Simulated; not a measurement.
**Single-point calculation of C2H3FSi**

The run: single-point calculation of C2H3FSi. Method and program: RKS B3LYP-D4/def2-TZVPP.

The geometry comes from this level: PBE0-D4/def2-TZVP.

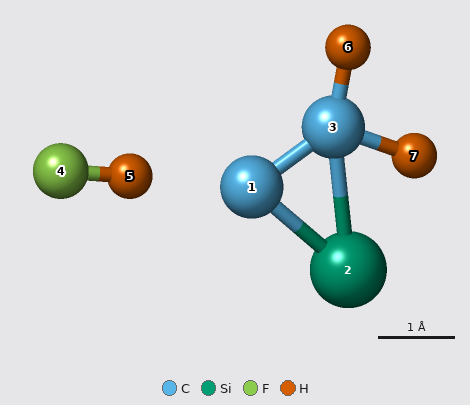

*The structure as given in the input (ball-and-stick view, seen at a tilt; atoms are numbered from 1 in the order of the input).*

Bond lengths as drawn: C–C 1.34 Å, C–H 1.09 to 1.22 Å, C–Si 1.82 to 1.97 Å and F–H 0.97 Å.

Input file
```yaml
crystal:
  periodic: [false, false, false]
  atoms:
    - {symbol: C, position_ang: [0.515858, -0.482050, 0.787732]}
    - {symbol: Si, position_ang: [0.332958, -1.684614, -0.562487]}
    - {symbol: C, position_ang: [0.893369, 0.187816, -0.314463]}
    - {symbol: F, position_ang: [0.273639, -0.021968, 3.415819]}
    - {symbol: H, position_ang: [0.363470, -0.180024, 2.467047]}
    - {symbol: H, position_ang: [1.243877, 1.203834, -0.491912]}
    - {symbol: H, position_ang: [0.907196, -0.290904, -1.434595]}
basis:
  gaussian: {orbitals: def2-TZVPP}
hamiltonian: {xc: {name: B3LYP}, dispersion: d4}
```

Command:
```bash
dft run in.yaml --threads 2 --pin off --events-out ev --progress --plain --max-ram 4352MiB
```

The program's output
```
Functional definition: B3LYP
  name "B3LYP"
  cite "Stephens, Devlin, Chabalowski & Frisch, J. Phys. Chem. 98, 11623 (1994) doi:10.1021/j100096a001"
  cite "Becke, Phys. Rev. A 38, 3098 (1988) doi:10.1103/PhysRevA.38.3098"
  cite "Lee, Yang & Parr, Phys. Rev. B 37, 785 (1988) doi:10.1103/PhysRevB.37.785"
  cite "Vosko, Wilk & Nusair, Can. J. Phys. 58, 1200 (1980) doi:10.1139/p80-159"
  parameter a0 = 0.2
  parameter ax = 0.72
  parameter ac = 0.81
  exchange = (1 - a0 - ax)*slater_x + ax*b88_x + a0*exact_x
  correlation = (1 - ac)*vwn_rpa_c + ac*lyp_c
984 factors; their error is unknown
mean field evaluation 1: about -12705.7730 eV, gradient 6.7e1 eV
mean field evaluation 2: about -12649.3943 eV, gradient 1.5e2 eV
mean field evaluation 4: about -12715.5893 eV, gradient 1.6e1 eV
mean field evaluation 8: about -12716.0907 eV, gradient 1.3e-1 eV
mean field evaluation 16: about -12716.1090 eV, gradient 3.4e-4 eV
mean field -12716.10895900 eV, -467.3083849550 hartree, gradient 8.1e-5 eV, S^2 0.000000; 0 other end points of the search recorded, 0 dependent functions left out
reference -12716.10917352 eV, -467.3083928383 hartree; 19, 19 occupied and 158, 158 virtual orbitals, 984 factors
Total energy: -12716.29739189 eV, -467.3153097362 hartree
```

Summary

| quantity | value |
| --- | --- |
| outcome | converged |
| total energy | −12716.2974 eV |
| mean-field energy | −12716.1092 eV |
| dispersion energy | −0.1882 eV |
| SCF solution under orbital rotations | stable |
| hardware | 2 threads of Arm Neoverse V1, 23 GiB of memory available, shared host |
| wall time | 2.6 s (CPU time 4.9 s) |
| peak memory | 0.33 GiB |
